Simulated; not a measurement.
The site moment computed for LaCo2As2, space group I4/mmm.

Computed with an electronic-structure code: PBEsol; plane-wave spin-polarised DFT, collinear, default PAW files, self-consistent single point. Settings: cutoff 420 eV, 7×14×14 k-mesh, Fermi-Dirac occupations, smearing width 0.05 eV, initial order antiferro q=(1/2,1/2,1/2) +-+-, supercell matrix ([2, 0, 0], [1, 1, 0], [1, 0, 1]), start orbitals atoms, PAW set soft 2, starting moments 0 0 2 -2 2 -2 0 0 0 0 μB. The program's warnings: look outside group, minimisation memory short and other magnetic order. Functional: PBEsol. The state is antiferromagnetic and need not be the lowest. Moments collapse or turn in other orders of this system. The cell is a database entry; whether it is the phase that this substance takes at low temperature was not checked, so the results belong to this structure alone.

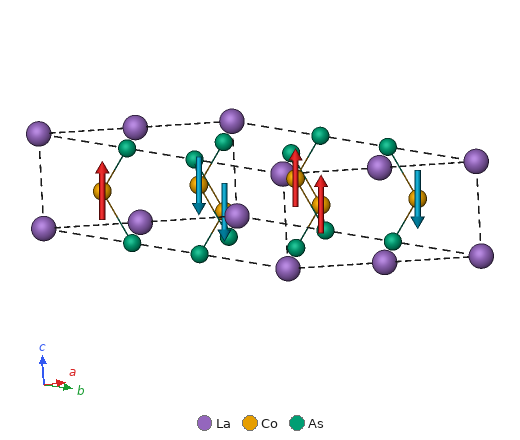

Site moment as arrows, the longest 0.752 μB. Up and down stand for the sign. Arrows give size and sign along the axis of quantisation, drawn up and down the page. The two directions have two colours. Some periodic images of atoms are drawn too.

In doubt: warnings of the run leave room for a lower electronic state, so energies may not be the lowest and differences between runs may mislead.

What does this show?

Opposed moments of equal size cancel, so the cell has no net moment. Symmetry leaves 3 kinds of site among the 10 atoms, and equivalent atoms carry values of equal size. Of the site moment by atom, the largest in size is 0.752 μB, on Co3.

The run (SCF, PBEsol, spin-polarised, LaCo2As2, 10 atoms, k-mesh 7×14×14, cutoff 420 eV) took 94 s on 4 threads of Intel Xeon 6975P-C (Granite Rapids), shared host.

[Hosts, paths, dates, database ids (printed as entryN), source tags and the programs' standing remarks are cut or masked in the printed files.]

[Where a cell is said to come from a database of computed structures, the database is the Materials Project.]
